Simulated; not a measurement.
**One shape, several levels: HCN (hydrogen cyanide)**

Aim: a comparison of 6 runs (BHLYP/STO-3G, UPBE/STO-3G, UPBE0/STO-3G, UMP2/STO-3G, UCCSD(T)/STO-3G, FCI/STO-3G) of HCN (hydrogen cyanide). 

The results are computed with an electronic-structure code.

55 further runs of the same task are left out: 9 that didn't finish, 46 set aside as unsound or not needed.

**What is known from experiment.**

In solid argon at 5 K, infrared absorption places the bend of HCN at 720.9 ± 0.2 cm⁻¹, the C–N stretch of the isolated molecule at 2093.1 cm⁻¹ and the C–H stretch at 3305.5 ± 0.2 cm⁻¹ [3]. Gaseous HCN formed by 193 nm photolysis of methyl cyanoformate emits near 700 cm⁻¹ (bend), 1410 cm⁻¹ (bend overtone) and 3310 cm⁻¹ (C–H stretch), bands that emerge only after spectral reconstruction [1]. The two C–H positions agree within the 12 cm⁻¹ resolution of the emission spectra. The difference in the bend is no measure of the matrix shift, as the emission band lies at the edge of the detected range and the gas-phase fundamental is roughly 710 cm⁻¹. A harmonic calculation should place the C–H stretch roughly 130 cm⁻¹ above the observed fundamental. In circumstellar gas around V4334 Sgr, low-resolution absorption features at 14.03 and 14.14 µm are assigned to the 2ν₂–ν₂ hot band of H¹²CN and the Q branch of H¹³CN [2].

For HCN in a large excess of solid NH₃, isothermal infrared kinetics between 60 and 105 K give an Arrhenius activation energy of 2.7 ± 0.4 kJ/mol for the formation of NH₄⁺CN⁻, with a prefactor of only 0.016 s⁻¹ [4]. So small a prefactor suggests an effective energy for the ice, not the barrier of an elementary gas-phase step.

Sources

[1] "Predissociation of methyl cyanoformate: The HCN and HNC channels" (2016, arXiv:1606.06230)
[2] "The infrared view of dust and molecules around V4334 Sgr (Sakurai's Object): a 20-year retrospective" (2020, arXiv:2002.00907)
[3] "Cyanides, Isocyanides, and Hydrides of Zn, Cd and Hg from Metal Atom and HCN Reactions: Matrix Infrared Spectra and Electronic Structure Calculations" (2021, doi:10.1002/cphc.202100011)
[4] "The thermal reactivity of HCN and NH3 in interstellar ice analogues" (2012, arXiv:1210.7066)

This is context; the session makes no direct comparison.

### Step 1. Starting point

HCN: 3 atoms, total charge 0, spin state singlet. SMILES: `C#N`. The N2–C1 distance was set to 1.432 Å, away from the relaxed value.

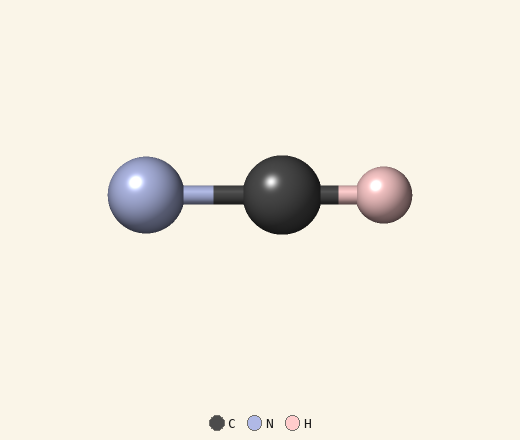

The structure, seen from a chosen angle (carbon dark grey, nitrogen light blue, hydrogen pink).

### Step 2. A single-point energy at BHLYP/STO-3G (run 1)

The input, molecule.yaml:

```yaml
crystal:
  periodic: [false, false, false]
  atoms:
    - {symbol: C, position_ang: [-0.069992, -0.295715, -0.070792]}
    - {symbol: N, position_ang: [0.252000, 1.061000, 0.255200]}
    - {symbol: H, position_ang: [-0.310792, -1.307915, -0.314692]}
basis:
  gaussian:
    orbitals: STO-3G
hamiltonian:
  xc: {name: BHLYP}
accuracy: high
```

Run with:

```console
$ dft run molecule.yaml --threads 1 --pin off --max-ram 2610MiB --events-out events.jsonl --progress --plain --runs-dir runs
```

What it wrote:

```text
Warning: RAYON_NUM_THREADS=1 ignored (pool sized by the plan → 1); use --threads N
Functional definition: BHLYP
  name "BHLYP"
  parameter a = 0.5
  exchange = (1 - a)*b88_x + a*exact_x
  correlation = lyp_c
168 factors; integrals over basis functions are off by at most 1.4e-8 eV
mean field evaluation 1: about -2500.5084 eV, gradient 3.9e1 eV
mean field evaluation 2: about -2476.6983 eV, gradient 9.4e1 eV
mean field evaluation 4: about -2504.7307 eV, gradient 1.2e0 eV
mean field evaluation 8: about -2504.6823 eV, gradient 2.6e-1 eV
mean field evaluation 16: about -2504.6825 eV, gradient 1.4e-6 eV
mean field -2504.68246582 eV, -92.0453828843 hartree, gradient 1.8e-8 eV, S^2 0.000000; 0 other end points of the search recorded, 0 dependent functions left out
reference -2504.68247943 eV, -92.0453833842 hartree; 7, 7 occupied and 4, 4 virtual orbitals, 168 factors
Total energy: -2504.68247943 eV, -92.0453833842 hartree
```

It took 0.28 s on 1 thread of Intel Xeon Platinum 8488C (Sapphire Rapids), shared host.

### Step 3. A single-point energy at UPBE/STO-3G (run 2)

The input, job.yaml:

```yaml
crystal:
  periodic: [false, false, false]
  atoms:
    - {symbol: C, position_ang: [-0.069992, -0.295715, -0.070792]}
    - {symbol: "N", position_ang: [0.252000, 1.061000, 0.255200]}
    - {symbol: H, position_ang: [-0.310792, -1.307915, -0.314692]}
basis:
  gaussian: {orbitals: STO-3G}
magnetization: {spin_polarized: true}
hamiltonian: {xc: {name: PBE}}
accuracy: high
```

Run with:

```console
$ dft run job.yaml --threads 1 --pin off --max-ram 2610MiB --events-out events.jsonl --progress --plain --runs-dir runs
```

What it wrote:

```text
Warning: RAYON_NUM_THREADS=1 ignored (pool sized by the plan → 1); use --threads N
Functional definition: PBE
  name "PBE"
  parameter kappa = 0.804
  parameter beta = 0.06672455060314922
  exchange = pbe_x(kappa = kappa, mu = beta*pi^2/3)
  correlation = pbe_c(beta = beta)
168 factors; integrals over basis functions are off by at most 1.4e-8 eV
mean field evaluation 1: about -2501.9006 eV, gradient 2.2e1 eV
mean field evaluation 2: about -2456.3686 eV, gradient 7.6e1 eV
mean field evaluation 4: about -2501.0640 eV, gradient 2.6e1 eV
mean field evaluation 8: about -2504.2863 eV, gradient 2.5e-4 eV
mean field evaluation 16: about -2504.2612 eV, gradient 4.3e-1 eV
mean field -2504.28630085 eV, -92.0308240902 hartree, gradient 6.2e-9 eV, S^2 0.000000; 1 other end points of the search recorded, 0 dependent functions left out
reference -2504.28630210 eV, -92.0308241360 hartree; 7, 7 occupied and 4, 4 virtual orbitals, 168 factors
Total energy: -2504.28630210 eV, -92.0308241360 hartree
```

It took 0.53 s on 1 thread of Intel Xeon Platinum 8488C (Sapphire Rapids), shared host; peak memory 0.11 GiB.

### Step 4. A single-point energy at UPBE0/STO-3G (run 3)

job.yaml: that of step 3 with these lines changed.

```diff
@@ -9,3 +9,3 @@
 magnetization: {spin_polarized: true}
-hamiltonian: {xc: {name: PBE}}
+hamiltonian: {xc: pbe0}
 accuracy: high
```

Run with:

```console
$ dft run job.yaml --threads 1 --pin off --max-ram 2610MiB --events-out events.jsonl --progress --plain --runs-dir runs
```

What it wrote:

```text
Warning: RAYON_NUM_THREADS=1 ignored (pool sized by the plan → 1); use --threads N
Functional definition: PBE0
  name "PBE0"
  parameter a = 0.25
[... 2 set-up lines as earlier in the session ...]
  exchange = (1 - a)*pbe_x(kappa = kappa, mu = beta*pi^2/3) + a*exact_x
[... 1 set-up line as earlier in the session ...]
168 factors; integrals over basis functions are off by at most 1.4e-8 eV
mean field evaluation 1: about -2500.6356 eV, gradient 2.5e1 eV
mean field evaluation 2: about -2467.0463 eV, gradient 7.2e1 eV
mean field evaluation 4: about -2503.7455 eV, gradient 7.4e0 eV
mean field evaluation 8: about -2503.9368 eV, gradient 1.8e-1 eV
mean field evaluation 16: about -2503.9371 eV, gradient 1.3e-6 eV
mean field evaluation 32: about -2503.9260 eV, gradient 1.4e0 eV
mean field -2503.95229649 eV, -92.0185496562 hartree, gradient 1.7e-8 eV, S^2 0.198742; 3 other end points of the search recorded, 0 dependent functions left out
reference -2503.95229743 eV, -92.0185496908 hartree; 7, 7 occupied and 4, 4 virtual orbitals, 168 factors
Total energy: -2503.95229743 eV, -92.0185496908 hartree
```

Run time: 0.99 s. Hardware: 1 thread of Intel Xeon Platinum 8488C (Sapphire Rapids), shared host; peak memory 0.11 GiB.

Runs 4 to 5 aren't shown in full; the table further down has their settings and results.

### Step 5. The energy at FCI/STO-3G (run 6)

The input, input.yaml:

```yaml
crystal:
  periodic: [false, false, false]
  atoms:
    - {symbol: C, position_ang: [-0.069992, -0.295715, -0.070792]}
    - {symbol: "N", position_ang: [0.252000, 1.061000, 0.255200]}
    - {symbol: H, position_ang: [-0.310792, -1.307915, -0.314692]}
basis:
  gaussian: {orbitals: STO-3G}
accuracy: high
magnetization: {spin_polarized: false, initial_magnetization: 0}
total_charge: 0
correlation: {method: fci, frozen_orbitals: {C: 1, H: 0, "N": 1}}
```

Run with:

```console
$ dft run input.yaml --threads 1 --pin off --max-ram 2610MiB --events-out events.jsonl --progress --plain --runs-dir runs
```

What it wrote:

```text
Warning: RAYON_NUM_THREADS=1 ignored (pool sized by the plan → 1); use --threads N
Functional definition: HF
  name "HF"
  exchange = exact_x
  correlation = 0
168 factors; integrals over basis functions are off by at most 1.4e-8 eV
mean field evaluation 1: about -2485.6331 eV, gradient 4.2e1 eV
mean field evaluation 2: about -2485.6269 eV, gradient 4.2e1 eV
mean field evaluation 4: about -2490.6635 eV, gradient 1.9e0 eV
mean field evaluation 8: about -2490.6902 eV, gradient 9.1e-2 eV
mean field -2490.69017661 eV, -91.5311757399 hartree, gradient 1.5e-8 eV, S^2 0.000000; 0 other end points of the search recorded, 0 dependent functions left out; unrestricted orbitals would lower it
mean field evaluation 16: about -2491.0801 eV, gradient 1.2e1 eV
unrestricted determinant -2493.37683128 eV, -91.6299084780 hartree, S^2 1.4817
2 core orbitals not correlated: weight in the atoms' cores, before any rotation towards them, 1.000 or more for the frozen orbitals, at most 0.000 for the correlated occupied ones
reference -2490.69017661 eV, -91.5311757399 hartree; 5, 5 occupied and 4, 4 virtual orbitals, 168 factors
state -2497.55531689 eV, -91.7834649917 hartree
Total energy: -2497.55531689 eV, -91.7834649917 hartree
```

It took 0.4 s on 1 thread of Intel Xeon Platinum 8488C (Sapphire Rapids), shared host.

### Step 6. All runs side by side

| run | level | frozen core orbitals | energy (Eh) | wall time |
| --- | --- | --- | --- | --- |
| 1 | BHLYP/STO-3G | – | -92.045383 | 0.28 s |
| 2 | UPBE/STO-3G | – | -92.030824 | 0.53 s |
| 3 | UPBE0/STO-3G | – | -92.018550 | 0.99 s |
| 4 | UMP2/STO-3G | 2 | -91.686763 | 0.1 s |
| 5 | UCCSD(T)/STO-3G | 2 | -91.776300 | 0.26 s |
| 6 | FCI/STO-3G | 2 | -91.783465 | 0.4 s |

### Step 7. Results

| quantity | value |
| --- | --- |
| run 6: total energy | -91.78346 Eh |
| run 6: correlation energy (2 core orbitals frozen) | -252.3 mEh |

What this shows: Against full CI in this basis: UMP2 +96.7 mEh; UCCSD(T) +7.2 mEh. Totals of different functionals can't be ranked against each other. In runs 1, 2, 3, 4, 5, 6 the basis is minimal, so the values are rough. Spin contamination of the reference: run 4 ⟨S²⟩ = 1.48, run 5 ⟨S²⟩ = 1.48, run 3 ⟨S²⟩ = 0.20. Where it is this large, the reference is a mixture of spin states, and values that rest on it are in doubt. All runs together took 2.6 s, the longest 0.99 s.
